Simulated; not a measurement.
# InP: band gap under pressure

InP, cubic, space group F4̄3m (No. 216), with a = 5.861 Å. The cell was relaxed at a row of set volumes; bands by the unnamed code with LDA.

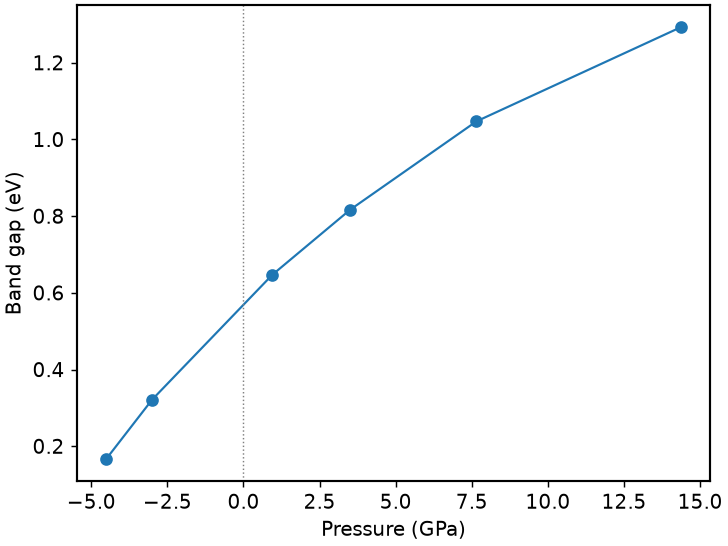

Near zero pressure the gap widens by about 82 meV/GPa. At 14.4 GPa it has come to 1.29 eV. The curve flattens towards high pressure. Negative pressure stands for a crystal that is stretched. The gap itself is probably too small, as LDA gaps mostly are. The runs have no spin–orbit coupling.

Values given without a source come from calculations.

Wall times in the study that this comes from, which may hold more runs than are used here (unnamed code, LDA, InP, 2 atoms, cutoff 420 eV), all on 4 threads of Intel Xeon 6975P-C (Granite Rapids), shared host:

| run | k-mesh | dense mesh | runs | wall time |
| --- | --- | --- | --- | --- |
| SCF | 6×6×6 | – | 1 | 1.6 s |
| SCF | 10×10×10 | – | 7 | 0.5 to 0.67 s each |
| SCF, dense-mesh levels and bands, from a saved state | 10×10×10 | 14×14×14 | 5 | 1.3 s each |
| SCF and states at listed k-points, from a saved state | 10×10×10 | – | 6 | 1.2 to 1.7 s each |
| SCF, dense-mesh levels and bands, from a saved state | 10×10×10 | 16×16×16 | 1 | 1.4 s |
